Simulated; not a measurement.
**TaTi$_{3}$: single-point calculation**

The run: single-point calculation of TaTi$_{3}$ (Fm-3m, 4 atoms in the cell). Method and program: DFT, r2SCAN, plane waves, PAW, Ueff = 2 eV on Ti d, no spin polarisation.

The structure derives from a Materials Project entry. Figures and captions count atoms from 1; the log counts them from 0 in places.

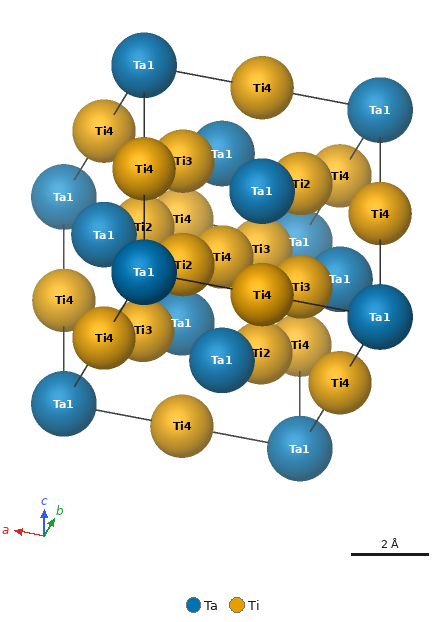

Fig. 1: The input geometry (spheres-only view of the cell 4 times as large as that of the calculation, set on its symmetry axes, seen at an oblique angle; atoms are numbered from 1 in the order of the input).

## The input
```yaml
crystal:
  lattice:
    - [0.0, 3.2665272512, 3.2665272512]
    - [3.2665272512, 0.0, 3.2665272512]
    - [3.2665272512, 3.2665272512, 0.0]
  atoms:
    - { symbol: Ta, position: [0.0, 0.0, 0.0] }
    - { symbol: Ti, position: [0.25, 0.25, 0.25] }
    - { symbol: Ti, position: [0.75, 0.75, 0.75] }
    - { symbol: Ti, position: [0.5, 0.5, 0.5] }
basis:
  ecutwfc: 500
  ecutrho_ratio: 4
kpoints:
  mp_grid: { grid: [10, 10, 10] }
hamiltonian:
  xc: r2scan
  hubbard: { sites: [{ species: Ti, l: d, u_eff: 2.0 }], double_counting: amf }
scf:
  occupations: { method: gaussian, width: 0.05 }
output:
  forces: true
  stress: true
```

Machine: 4 threads of Arm Neoverse V1, 24 GiB of memory available, shared host.

Launched with:
```bash
dft run input.yaml --threads 4 --pin off --max-ram 8192MiB --backend cpu --events-out ev --progress --plain --runs-dir out
```

## What the program printed
```
Ta: projections on atomic orbitals take those of the free atom [Kr 4d10 4f14] 5s2 5p6 5d3 6s2, of charge +0.00 (hamiltonian.pseudopotentials.projection_atoms); the dataset's partial waves leave at most 6.0e-5 of an orbital's norm unspanned inside its sphere
Ti: projections on atomic orbitals take those of the free atom [Ne] 3s2 3p6 3d2 4s2, of charge +0.00 (hamiltonian.pseudopotentials.projection_atoms); the dataset's partial waves leave at most 4.1e-7 of an orbital's norm unspanned inside its sphere
Engine: dft, aarch64-unknown-linux-gnu
Pseudopotentials: kind: paw
Pseudopotential: Ta, paw, valence charge 13, recommended cutoff 500 eV (meta_gga), Ta.paw
Pseudopotential: Ti, paw, valence charge 12, recommended cutoff 500 eV (meta_gga), Ti.paw
Functional definition: r2SCAN
  parameter k0 = 0.174
  parameter k1 = 0.065
  parameter a1 = 4.9479
  exchange = r2scan_x(k0 = k0, k1 = k1, a1 = a1)
  correlation = r2scan_c
Crystal: 4 atoms, lattice volume = 69.709 Å³
Basis set: ecut = 500 eV, 1807 PW (Γ), exchange–correlation on 144×144×144 points (64 copies of the dense FFT grid, shifted against one another)
Bands: 30, of which v1, the nominal top of the filled ones, is band 25 counted from 1 (24 counted from 0)
Symmetry: 48 space group operations
Space group: Fm-3m (ITA 225), of the structure as read, at distance tolerance 4.1e-5 Å
k-points: 47 of 1000
Non-local potential: Ta, projectors of the file, l = 0: 3, l = 1: 2, l = 2: 2, l = 3: 1
Non-local potential: Ti, projectors of the file, l = 0: 3, l = 1: 2, l = 2: 3, l = 3: 1
PAW form: soft (Blöchl's): semilocal exchange-correlation on the pseudo side does not see the compensation charge
PAW frozen core: Ta, regenerated for the run's functional (the file was generated under x = pbe(κ = 0.804, μ = 0.2195149727645171), c = pbe(β = 0.06672455060314922))
PAW frozen core: Ti, regenerated for the run's functional (the file was generated under x = pbe(κ = 0.804, μ = 0.2195149727645171), c = pbe(β = 0.06672455060314922))
PAW one-centre angular grid: Ta, 590 points (default); XC on 160 Gauss nodes
PAW one-centre angular grid: Ti, 590 points (default); XC on 160 Gauss nodes
Initial density: superposition of atomic densities (chi_scale 0.1, normalization cell, long waves kept (reshape's long-wave potential 0.00 eV rms))
Initial wavefunctions: pseudopotential atomic-orbital guess
Functional: x = r2scan, c = r2scan; τ floored in thin density (d = 2e-4 eV/Å³)
SCF iter   1: F=—  HF=-17457.593381 eV  |F-HF|=—  |Δ(HF+E_count)|=         —  Δρ=7.06e-2  dr2=4.57e0  dr2_τ=9.29e-2  ethr=3.10e-3  ⟨swp⟩=4.3  Hψ=5426  notcnv=0
preconditioner: auto → Kerker (q_TF=auto, 2.573 Å⁻¹)  [metal: Δε(μ)=0.006 eV  Ē_g=3.324 eV  σ=0.050 eV  W_gap=0.06  n_scr=14 (ndim 8)  ℏωp=18.3 eV  f_vac=0.000  D(μ)=7.11/eV (n_scr^D=88)]
SCF iter   2: F=—  HF=-17457.132759 eV  |F-HF|=—  |Δ(HF+E_count)|=   4.61e-1  Δρ=4.07e-2  dr2=2.34e0  dr2_τ=1.82e-1  ethr=3.10e-3  ⟨swp⟩=3.1  Hψ=3309  notcnv=0  defer=35
SCF iter   3: F=—  HF=-17457.025813 eV  |F-HF|=—  |Δ(HF+E_count)|=   1.07e-1  Δρ=2.78e-2  dr2=8.38e-1  dr2_τ=5.72e-2  ethr=3.10e-3  ⟨swp⟩=3.1  Hψ=2182  notcnv=0  defer=35
SCF iter   4: F=—  HF=-17456.978953 eV  |F-HF|=—  |Δ(HF+E_count)|=   4.69e-2  Δρ=1.34e-2  dr2=1.54e-1  dr2_τ=1.25e-2  ethr=1.71e-3  ⟨swp⟩=2.5  Hψ=2048  notcnv=0  defer=39
SCF iter   5: F=—  HF=-17456.970060 eV  |F-HF|=—  |Δ(HF+E_count)|=   8.89e-3  Δρ=4.63e-3  dr2=1.18e-2  dr2_τ=5.35e-4  ethr=3.14e-4  ⟨swp⟩=2.4  Hψ=2048  notcnv=0  defer=38
SCF iter   6: F=—  HF=-17456.976078 eV  |F-HF|=—  |Δ(HF+E_count)|=   6.02e-3  Δρ=2.10e-3  dr2=4.84e-3  dr2_τ=1.59e-4  ethr=2.41e-5  ⟨swp⟩=2.7  Hψ=2303  notcnv=0  defer=38
SCF iter   7: F=—  HF=-17456.976940 eV  |F-HF|=—  |Δ(HF+E_count)|=   8.62e-4  Δρ=6.40e-4  dr2=4.60e-4  dr2_τ=1.01e-5  ethr=9.88e-6  ⟨swp⟩=2.0  Hψ=1721  notcnv=0  defer=38
SCF iter   8: F=—  HF=-17456.977012 eV  |F-HF|=—  |Δ(HF+E_count)|=   7.17e-5  Δρ=1.11e-4  dr2=9.04e-6  dr2_τ=4.24e-7  ethr=9.39e-7  ⟨swp⟩=2.0  Hψ=1782  notcnv=0  defer=38
SCF iter   9: F=—  HF=-17456.977019 eV  |F-HF|=—  |Δ(HF+E_count)|=   7.37e-6  Δρ=2.35e-5  dr2=5.56e-7  dr2_τ=2.48e-8  ethr=1.85e-8  ⟨swp⟩=2.0  Hψ=2257  notcnv=0  defer=38
SCF iter  10: F=-17456.977019 eV  HF=-17456.977019 eV  |F-HF|=2.55e-9  |Δ(HF+E_count)|=   7.07e-9  Δρ=3.99e-6  dr2=6.55e-9  dr2_τ=2.90e-10  ethr=2.04e-10  ⟨swp⟩=9.4  Hψ=5880  notcnv=0
SCF 1 converged in 10 iterations: F = -17456.977019 eV  dr2 = 6.55e-9
  greatest PAW one-centre occupation: 1.000 electrons in one spin orbital (limit 2), on the Ti atom at site 2 (counted from 0), in its partial waves of l = 1
```

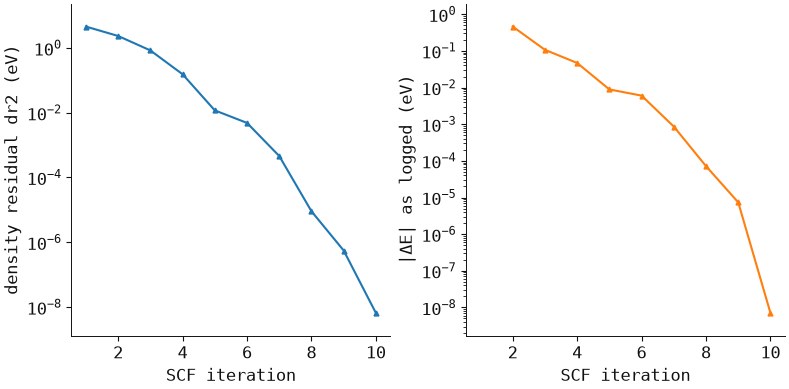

Fig. 2: Convergence of the self-consistent field: density residual dr2 and size of the energy change against the SCF iteration. The residual falls at every step.

```
SCF converged after 10 iterations
Free energy (F): -17456.977019 eV
Harris-Foulkes:  -17456.977019 eV  (|F-HF|=2.55e-9)
Internal energy: -17456.967081 eV  (E = F + TS)
E sigma→0 (E₀):  -17456.972050 eV
Entropy (-TS):   -0.009938 eV (-2.485 meV/atom)
Fermi energy:    14.615752 eV
--- Per-component energies (eV) ---
  E_band       = -624.855388
  E_kinetic    = 1184.684168
  E_local      = -2962.432238  (includes V_loc(G=0)·N_el)
  E_nonlocal   = 36.987693
  E_hartree    = 1179.011635
  E_xc         = -482.717904
  E_vxc        = -620.067469  (∫ρ·V_xc dr)
  E_hubbard    = -0.041216  (on-site DFT+U / exact-exchange correction)
  E_vhub       = -0.082426  (the Hubbard potential's part of the band-sum identity)
  E_paw        = -11593.102657  (= ΣΔE_a)
  E_vpaw       = -660.685358  (= ΣTr[D̂ρ^β])
  E_aug_tail   = 0.000361  (compensation charges beyond the density's cutoff)
  E_vtau       = 38.714869  (kinetic-family band-sum trace: ∫τ·v_τ [+ j·A + Jᵃ·Aᵃ] dr)
  E_ewald      = -4817.840273
  E_core_change = -1.516652  (= ΣΔE_core)
  E_smearing   = -0.009938  (= −TS)
  E_closure    = -0.000000  (closes the sum)
  Σ components = -17456.977019   (vs F -17456.977019, Δ=0.00e0)
DFT+U double counting: amf (around mean field; hamiltonian.hubbard.double_counting)
--- Forces (eV/Å), atoms counted from 1 ---
  atom   1  Ta    -0.00000000     0.00000000    -0.00000000
  atom   2  Ti    -0.00000000    -0.00000000    -0.00000000
  atom   3  Ti     0.00000000     0.00000000    -0.00000000
  atom   4  Ti     0.00000000    -0.00000000     0.00000000
  max |Σ_I F_I| component: 2.31e-17 eV/Å
--- Stress (GPa, compression-positive) ---
       -0.775710       0.000000       0.000000
        0.000000      -0.775710       0.000000
        0.000000       0.000000      -0.775710
  P = ⅓ Tr σ = -0.7757 GPa (-7.757 kbar)
Occupation matrices written to [file]
```

## Key numbers

| quantity | value |
| --- | --- |
| outcome | converged |
| space group (tolerance 0.01 Å) | Fm-3m (225) |
| electrons treated | 49 |
| free energy | −17456.9770 eV |
| Fermi energy | 14.616 eV |
| pressure | −0.78 GPa |
| largest force (length of the vector) | under 0.001 eV/Å |
| wall time | 5.8 s (CPU time 22 s) |
| peak memory | 0.75 GiB |

## Remarks

Settings chosen away from the usual ones: hamiltonian.hubbard = {"sites": [{"species": "Ti", "l": "d", "u_eff": 2.0}], "double_counting": "amf"}. Spin–orbit coupling is left out, which matters for Ta.
